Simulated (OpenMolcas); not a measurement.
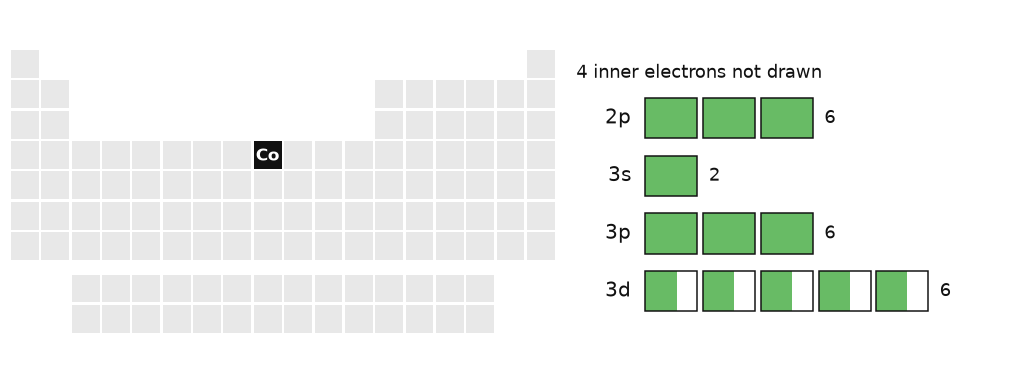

Left, the place of cobalt in the periodic table; right, the outer shells of the leading configuration of the lowest level: a box for each of the 2l + 1 orbitals, shaded by the share of the shell that is filled, with the electron count at the right.

## Multiconfigurational calculation for Co³⁺ (part 1 of 2)

- system: Co³⁺, among 6 point charges of −2 e at 2.06 Å, tetragonal octahedron (D4h), axial distortion 1.17, whose field is part of the energies.
- method: state-averaged CASSCF, active space 6 electrons in the shell 3d, basis ANO-RCC-VDZP, DKH2 scalar Hamiltonian, spin-orbit coupling by RASSI with atomic mean-field integrals (OpenMolcas)

Input file:
```
&GATEWAY
Coord
1

Co 0.0 0.0 0.0
Basis=ANO-RCC-VDZP
Group=XYZ
NoMove
AngMom=0.0 0.0 0.0
AMFI
XField
3 Angstrom 0
2.060000 0.000000 0.000000 -2.000000
0.000000 2.060000 0.000000 -2.000000
0.000000 0.000000 2.410200 -2.000000
&SEWARD
&RASSCF
FileOrb=start.orb
Symmetry=1
Spin=5
nActEl=6 0 0
Inactive=3 6
Ras2=5 0
CIRoot=5 5 1
SDav=5
CIMx=300
Iter=120 100
PrWF=0.3
OrbListing=Nothing
MaxOrb=0
>>> COPY $Project.JobIph JOB001
&RASSCF
FileOrb=start.orb
Symmetry=1
Spin=3
nActEl=6 0 0
Inactive=3 6
Ras2=5 0
CIRoot=45 45 1
SDav=45
CIMx=300
Iter=120 100
PrWF=0.3
OrbListing=Nothing
MaxOrb=0
>>> COPY $Project.JobIph JOB002
&RASSCF
FileOrb=start.orb
Symmetry=1
Spin=1
nActEl=6 0 0
Inactive=3 6
Ras2=5 0
CIRoot=50 50 1
SDav=50
CIMx=300
Iter=120 100
PrWF=0.3
OrbListing=Nothing
MaxOrb=0
>>> COPY $Project.JobIph JOB003
&RASSI
NrOfJobIphs=3 5 45 50
1 2 3 4 5
1 2 3 4 5 6 7 8 9 10 11 12 13 14 15 16 17 18 19 20 21 22 23 24 25 26 27
28 29 30 31 32 33 34 35 36 37 38 39 40 41 42 43 44 45
1 2 3 4 5 6 7 8 9 10 11 12 13 14 15 16 17 18 19 20 21 22 23 24 25 26 27
28 29 30 31 32 33 34 35 36 37 38 39 40 41 42 43 44 45 46 47 48 49 50
IphNames
JOB001
JOB002
JOB003
EJob
SpinOrbit
DIPRint=1.0
SOCoupling=1000.0
Subsets=2
Property=9
'ANGMOM' 1 'ANGMOM' 2 'ANGMOM' 3 'MLTPL  1' 1 'MLTPL  1' 2 'MLTPL  1' 3
'AMFI' 1 'AMFI' 2 'AMFI' 3
SOProperty=3
'ANGMOM' 1 'ANGMOM' 2 'ANGMOM' 3
```

The file start.orb holds starting orbitals from an earlier step. A driver script formed the levels outside the program, from RASSI's spin-orbit matrix and the active-space energies, averaged over the components of each term or state.

Launched with:
```bash
OMP_NUM_THREADS=1 MOLCAS_MEM=1689 MOLCAS_PROJECT=a pymolcas a.inp > a.log  # once for each step of the input, in one work folder
```

Output (extracts):
```
--- SEWARD ---
Basis set label: CO.ANO-RCC...5S4P2D1F.

      Electronic valence basis set:
      ------------------
      Associated Effective Charge  27.000000 au
      Associated Actual Charge     27.000000 au
      Nuclear Model: Point charge

      Shell  nPrim  nBasis  Cartesian Spherical Contaminant
         s      21       5        X
         p      15       4        X
         d      10       2                 X
         f       6       1                 X
                  Relativistic Douglas-Kroll-Hess integrals:
                    - DKH order of Hamiltonian: 2
                    - DKH order of Properties : 0
                  Atomic mean-field integrals
--- RASSCF ---
Wave function specifications:
      -----------------------------

      Number of closed shell electrons          18
      Number of electrons in active shells       6
      Max number of holes in RAS1 space          0
      Max nr of electrons in RAS3 space          0
      Number of inactive orbitals                9
      Number of active orbitals                  5
      Number of secondary orbitals              20
      Spin quantum number                      2.0
      State symmetry                             1
Orbital specifications:
      -----------------------

      Symmetry species                           1   2
                                                ag  au
      Frozen orbitals                            0   0
      Inactive orbitals                          3   6
      Active orbitals                            5   0
      RAS1 orbitals                              0   0
      RAS2 orbitals                              5   0
      RAS3 orbitals                              0   0
      Secondary orbitals                         7  13
      Deleted orbitals                           0   0
      Number of basis functions                 15  19
      Number of CSFs                             5
      Number of root(s) required                 5
      Iter CI   SX   CI       RASSCF       Energy    max ROT     max BLB   max BLB  Level Ln srch  Step   QN
          iter iter root      energy       change     param      element    value   shift minimum  type update
 Nr of preliminary CI iterations:   1
      Total energies have been shifted. Add                -1000.00 au
        1   1    6    0  -398.31065082    0.00E+00  -1.74E-01*   8  15 1  5.20E-01*  0.09   0.00    SX    NO
        2   1    7    0  -398.59779241   -2.87E-01*  5.20E-02    6  12 2  3.41E-01*  0.54   0.00    SX    NO
        3   1    6    0  -398.64034133   -4.25E-02*  2.43E-02    5  11 2 -8.87E-02*  0.35   0.00    SX    NO
        4   1    6    0  -398.64543528   -5.09E-03*  1.06E-02    6  12 2  4.98E-02*  0.43   0.00    SX    NO
        5   1    6    0  -398.64660215   -1.17E-03*  3.25E-03    5  11 2 -2.08E-02*  0.39   0.69    QN   YES
        6   1    4    0  -398.64688709   -2.85E-04*  3.33E-04    6   9 1 -3.32E-04*  0.40   1.01    QN   YES
        7   1    4    0  -398.64688737   -2.79E-07*  1.68E-04    6   9 1 -1.28E-04*  0.40   1.50    LS   YES
        8   1    4    0  -398.64688741   -3.54E-08*  3.02E-05    2  11 2 -6.95E-05   0.40   1.00    QN   YES
        9   1    3    0  -398.64688741   -5.54E-09   6.29E-06    8  15 1 -1.11E-05   0.40   1.14    QN   YES
      Convergence after  9 iterations
       10   1    3    0  -398.64688741   -1.91E-10   6.29E-06    4  10 2 -2.47E-06   0.40   1.14    QN   YES
      Natural orbitals and occupation numbers for root  1
      sym 1:   1.000000   2.000000   1.000000   1.000000   1.000000
      Natural orbitals and occupation numbers for root  2
      sym 1:   1.000000   1.000000   1.000000   2.000000   1.000000
      Natural orbitals and occupation numbers for root  3
      sym 1:   1.000000   2.000000   1.000000   1.000000   1.000000
::    RASSCF root number  1 Total energy:  -1398.65555384
::    RASSCF root number  2 Total energy:  -1398.65555384
::    RASSCF root number  3 Total energy:  -1398.64995023
::    RASSCF root number  4 Total energy:  -1398.64402260
::    RASSCF root number  5 Total energy:  -1398.62935656
--- RASSCF ---
Wave function specifications:
      -----------------------------

      Number of closed shell electrons          18
      Number of electrons in active shells       6
      Max number of holes in RAS1 space          0
      Max nr of electrons in RAS3 space          0
      Number of inactive orbitals                9
      Number of active orbitals                  5
      Number of secondary orbitals              20
      Spin quantum number                      1.0
      State symmetry                             1
Orbital specifications:
      -----------------------

      Symmetry species                           1   2
                                                ag  au
      Frozen orbitals                            0   0
      Inactive orbitals                          3   6
      Active orbitals                            5   0
      RAS1 orbitals                              0   0
      RAS2 orbitals                              5   0
      RAS3 orbitals                              0   0
      Secondary orbitals                         7  13
      Deleted orbitals                           0   0
      Number of basis functions                 15  19
      Number of CSFs                            45
      Number of root(s) required                45
      Iter CI   SX   CI       RASSCF       Energy    max ROT     max BLB   max BLB  Level Ln srch  Step   QN
          iter iter root      energy       change     param      element    value   shift minimum  type update
 Nr of preliminary CI iterations:   1
      Total energies have been shifted. Add                -1000.00 au
        1   1    5    0  -398.46767978    0.00E+00  -8.63E-03    8  15 1 -2.19E-02*  0.40   0.00    SX    NO
        2   1    6    0  -398.46837868   -6.99E-04*  1.96E-03    5  11 2 -1.73E-02*  0.38   0.00    SX    NO
        3   1    5    0  -398.46846738   -8.87E-05*  1.41E-03    4  12 2  4.26E-03*  0.38   0.00    SX    NO
        4   1    5    0  -398.46848387   -1.65E-05*  5.47E-04    6  10 2 -2.87E-03*  0.38   0.00    SX    NO
        5   1    5    0  -398.46848731   -3.44E-06* -1.94E-04    4  12 2  1.15E-03*  0.38   0.68    QN   YES
        6   1    4    0  -398.46848827   -9.64E-07* -1.80E-05    6  10 2 -2.78E-05   0.38   1.01    QN   YES
        7   1    3    0  -398.46848827   -1.79E-09  -1.17E-05    6  10 2 -8.53E-06   0.38   1.48    QN   YES
      Convergence after  7 iterations
        8   1    3    0  -398.46848827   -2.59E-10  -1.17E-05    4  12 2  1.72E-06   0.38   1.48    QN   YES
      Natural orbitals and occupation numbers for root  1
      sym 1:   1.620369   1.240261   1.723937   0.966482   0.448951
      Natural orbitals and occupation numbers for root  2
      sym 1:   1.620369   1.723937   1.240261   0.966482   0.448951
      Natural orbitals and occupation numbers for root  3
      sym 1:   1.398483   1.494799   1.494799   0.758725   0.853195
::    RASSCF root number  1 Total energy:  -1398.54156206
::    RASSCF root number  2 Total energy:  -1398.54156206
::    RASSCF root number  3 Total energy:  -1398.53697569
::    RASSCF root number  4 Total energy:  -1398.53628855
::    RASSCF root number  5 Total energy:  -1398.53492324
::    RASSCF root number  6 Total energy:  -1398.53492324
::    RASSCF root number  7 Total energy:  -1398.53360237
::    RASSCF root number  8 Total energy:  -1398.53150217
::    RASSCF root number  9 Total energy:  -1398.53150217
::    RASSCF root number 10 Total energy:  -1398.52976419
::    RASSCF root number 11 Total energy:  -1398.52885891
::    RASSCF root number 12 Total energy:  -1398.52080744
::    RASSCF root number 13 Total energy:  -1398.52080744
::    RASSCF root number 14 Total energy:  -1398.51765834
::    RASSCF root number 15 Total energy:  -1398.51662980
::    RASSCF root number 16 Total energy:  -1398.51254547
::    RASSCF root number 17 Total energy:  -1398.51254547
::    RASSCF root number 18 Total energy:  -1398.51223558
::    RASSCF root number 19 Total energy:  -1398.51026811
::    RASSCF root number 20 Total energy:  -1398.51026811
::    RASSCF root number 21 Total energy:  -1398.50864185
::    RASSCF root number 22 Total energy:  -1398.50341429
::    RASSCF root number 23 Total energy:  -1398.50300067
::    RASSCF root number 24 Total energy:  -1398.50300067
::    RASSCF root number 25 Total energy:  -1398.50026153
::    RASSCF root number 26 Total energy:  -1398.49533354
::    RASSCF root number 27 Total energy:  -1398.49379594
::    RASSCF root number 28 Total energy:  -1398.49307948
::    RASSCF root number 29 Total energy:  -1398.49286170
::    RASSCF root number 30 Total energy:  -1398.49286170
--- RASSCF ---
Wave function specifications:
      -----------------------------

      Number of closed shell electrons          18
      Number of electrons in active shells       6
      Max number of holes in RAS1 space          0
      Max nr of electrons in RAS3 space          0
      Number of inactive orbitals                9
      Number of active orbitals                  5
      Number of secondary orbitals              20
      Spin quantum number                      0.0
      State symmetry                             1
Orbital specifications:
      -----------------------

      Symmetry species                           1   2
                                                ag  au
      Frozen orbitals                            0   0
      Inactive orbitals                          3   6
      Active orbitals                            5   0
      RAS1 orbitals                              0   0
      RAS2 orbitals                              5   0
      RAS3 orbitals                              0   0
      Secondary orbitals                         7  13
      Deleted orbitals                           0   0
      Number of basis functions                 15  19
      Number of CSFs                            50
      Number of root(s) required                50
      Iter CI   SX   CI       RASSCF       Energy    max ROT     max BLB   max BLB  Level Ln srch  Step   QN
          iter iter root      energy       change     param      element    value   shift minimum  type update
 Nr of preliminary CI iterations:   1
      Total energies have been shifted. Add                -1000.00 au
        1   1    5    0  -398.37969249    0.00E+00   3.99E-03    4  11 1 -9.82E-03*  0.38   0.00    SX    NO
        2   1    6    0  -398.37986520   -1.73E-04*  9.98E-04    4  12 2 -8.74E-03*  0.37   0.00    SX    NO
        3   1    5    0  -398.37988817   -2.30E-05*  6.84E-04    4  12 2  2.29E-03*  0.37   0.00    SX    NO
        4   1    5    0  -398.37989266   -4.49E-06* -2.80E-04    4  12 2 -1.52E-03*  0.37   0.00    SX    NO
        5   1    4    0  -398.37989364   -9.86E-07*  9.79E-05    4  12 2  6.37E-04*  0.37   0.68    QN   YES
        6   1    4    0  -398.37989394   -2.92E-07*  1.11E-05    6  10 2 -1.29E-05   0.37   1.01    QN   YES
        7   1    3    0  -398.37989394   -6.22E-10  -8.19E-06    5  11 2 -4.10E-06   0.37   1.60    QN   YES
      Convergence after  7 iterations
        8   1    3    0  -398.37989394   -1.23E-10  -8.19E-06    4  12 2  1.17E-06   0.37   1.60    QN   YES
      Natural orbitals and occupation numbers for root  1
      sym 1:   1.843478   1.831486   0.281673   0.199885   1.843478
      Natural orbitals and occupation numbers for root  2
      sym 1:   1.723518   1.843779   0.319303   0.978964   1.134436
      Natural orbitals and occupation numbers for root  3
      sym 1:   1.843779   1.723518   0.978964   0.319303   1.134436
::    RASSCF root number  1 Total energy:  -1398.48870285
::    RASSCF root number  2 Total energy:  -1398.48500031
::    RASSCF root number  3 Total energy:  -1398.48500031
::    RASSCF root number  4 Total energy:  -1398.48192365
::    RASSCF root number  5 Total energy:  -1398.47916763
::    RASSCF root number  6 Total energy:  -1398.47870419
::    RASSCF root number  7 Total energy:  -1398.47799400
::    RASSCF root number  8 Total energy:  -1398.47799400
::    RASSCF root number  9 Total energy:  -1398.47393178
::    RASSCF root number 10 Total energy:  -1398.47067120
::    RASSCF root number 11 Total energy:  -1398.46898535
::    RASSCF root number 12 Total energy:  -1398.46873119
::    RASSCF root number 13 Total energy:  -1398.46873119
::    RASSCF root number 14 Total energy:  -1398.46381756
::    RASSCF root number 15 Total energy:  -1398.46121678
::    RASSCF root number 16 Total energy:  -1398.46121678
::    RASSCF root number 17 Total energy:  -1398.46009699
::    RASSCF root number 18 Total energy:  -1398.45883297
::    RASSCF root number 19 Total energy:  -1398.45825390
::    RASSCF root number 20 Total energy:  -1398.45546381
::    RASSCF root number 21 Total energy:  -1398.45439901
::    RASSCF root number 22 Total energy:  -1398.45439901
::    RASSCF root number 23 Total energy:  -1398.43315569
::    RASSCF root number 24 Total energy:  -1398.43069932
::    RASSCF root number 25 Total energy:  -1398.41859946
::    RASSCF root number 26 Total energy:  -1398.41859946
::    RASSCF root number 27 Total energy:  -1398.41719213
::    RASSCF root number 28 Total energy:  -1398.40450797
::    RASSCF root number 29 Total energy:  -1398.39170334
::    RASSCF root number 30 Total energy:  -1398.39170334
```

(Continued in part 2.) Outcome of the run: converged.

The OpenMolcas run behind this took 23 s of wall time on one thread of Arm Neoverse V1. The host was shared, so the time is rough.
